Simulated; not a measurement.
# Refractive index and extinction of BAs

BAs in the cubic space group F4̄3m, a = 4.777 Å. The program computed the response with PBE, from independent transitions between the bands, on a mesh of 12 × 12 × 12 k-points, with Gaussian lines of 0.17 eV full width. The curves follow from the dielectric function.

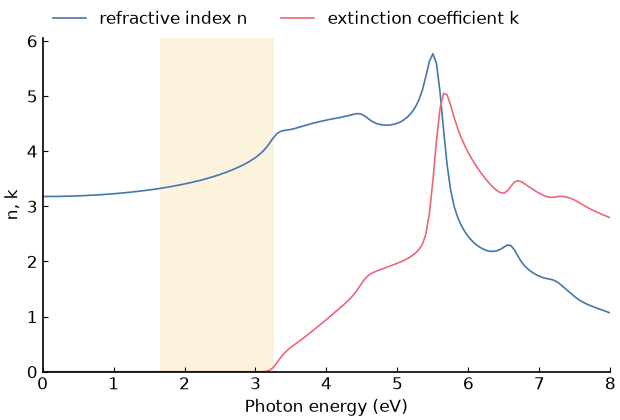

Far below the gap n is 3.18, and at 2 eV it has grown to 3.41. The smallest vertical gap on the mesh is 3.28 eV. n is largest at 5.5 eV, with 5.77. k, which sets how fast the wave dies away, is largest at 5.7 eV (5.05). Past its maximum n falls steeply while k is large: the anomalous dispersion of a strong absorption band. Visible light is shaded.

Small bumps, above all near the onset, can be left over from the k-mesh. The attraction between electron and hole is left out; it would move strength to lower energies. Local fields are left out too. The smallest gap of all, 1.20 eV on the mesh, is indirect; the weak absorption that sets in there needs phonons and is missing here. PBE as a rule gives too small gaps, so direct absorption probably starts at a higher energy in the real crystal.

The run (SCF and optical response, PBE, BAs, 2 atoms, k-mesh 8×8×8, cutoff 420 eV, dense mesh 12×12×12) took 3.9 s on 4 threads of Intel Xeon 6975P-C (Granite Rapids), shared host.
